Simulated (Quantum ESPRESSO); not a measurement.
# Electron bands of CsI

CsI (space group Pm3̄m, No. 221), a = 4.567 Å. These bands were taken from a PBE calculation by Quantum ESPRESSO (a plane-wave cutoff of 1034 eV). Dots are the computed points. Zero is the top of the valence band.

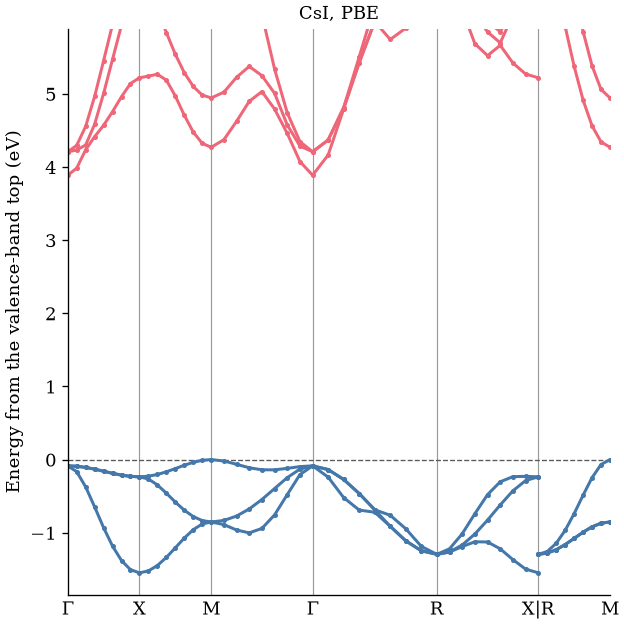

## Questions

1. Where on the path is the highest filled state?
2. Where is the bottom of the conduction band?
3. Is the gap on this path direct, and how large is it?

## Answers

1. At M.
2. At Γ.
3. Indirect, 3.89 eV; the smallest vertical gap is 3.97 eV.

Gaps from PBE tend to fall short of measured ones, often by a third or more. No spin–orbit coupling is included, which for I changes the bands noticeably.

Measured cost of this study's runs, whether or not they are used above (Quantum ESPRESSO's pw.x, PBE, CsI, 2 atoms, cutoff 76 Ry), all on 8 MPI ranks of Arm Neoverse V1, shared host:

| run | k-mesh | wall time |
| --- | --- | --- |
| SCF | 4×4×4 | 5.9 s |
| bands at fixed density | – | 6.4 s |

Each time is that of one step. Some steps read the files of earlier runs, which need not all be listed here.

[This study's Quantum ESPRESSO runs used version 7.5.]
